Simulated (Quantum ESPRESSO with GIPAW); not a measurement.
# Chemical-shift anisotropy of ¹⁹F in Li₃AlF₆

Li₃AlF₆, cubic, space group Fm3̄m (No. 225). Shieldings were computed by the GIPAW method with PBEsol in Quantum ESPRESSO, after the atoms had been relaxed in the given cell. Shifts (zero: CFCl₃) follow from the shieldings by a line fitted to 14 measured values of other solids, which scatter about it by 7.1 ppm. The plot shows what the F site would give in a powder that doesn't spin, from the shielding tensor alone; couplings to other nuclei are left out, and 0.52 ppm of broadening is added. The tensor is scaled by the slope of the line, as the shift is.

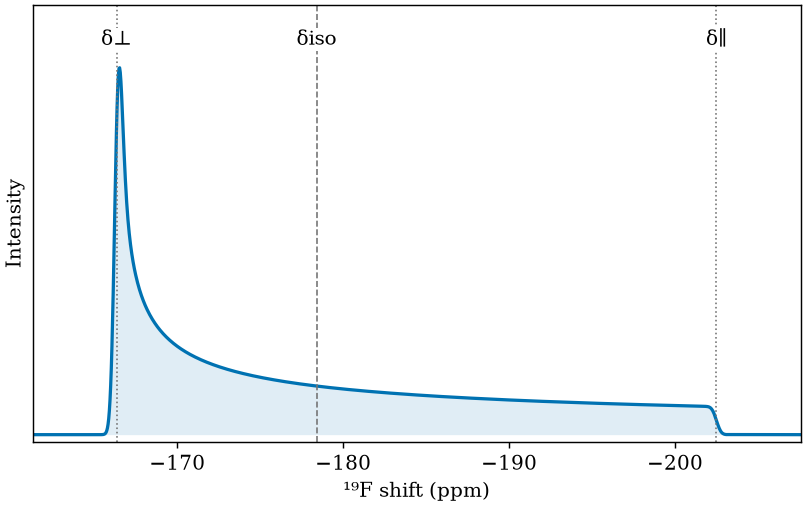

Each F atom has one Al and five Li at 1.79 to 2.61 Å. Two of the three principal shifts coincide, so the pattern has one high edge at δ⊥ = −166.3 ppm, where the field lies across the unique axis, and runs out at δ∥ = −202.5 ppm, where it lies along it. Far more crystallites have the axis across the field than along it, which is why the edge at δ⊥ is the high one. The span is 36.2 ppm and the skew 1.00. Fast spinning at the magic angle would gather all this into one line at the mean, −178.4 ppm. Whether Li₃AlF₆ takes this structure at room conditions isn't tested here.

Measured cost of this study's runs, whether or not they are used above (PBEsol, Li3AlF6, 10 atoms, k-mesh 3×3×3, cutoff 55 Ry), all on 4 MPI ranks of Arm Neoverse V1, shared host:

| program | run | wall time |
| --- | --- | --- |
| Quantum ESPRESSO's pw.x | SCF | 14 s |
| Quantum ESPRESSO's gipaw.x | NMR shieldings | 88 s |

Each time is that of one step. Some steps read the files of earlier runs, which need not all be listed here.

[This study's Quantum ESPRESSO runs used a patched development version (8.0dev).]
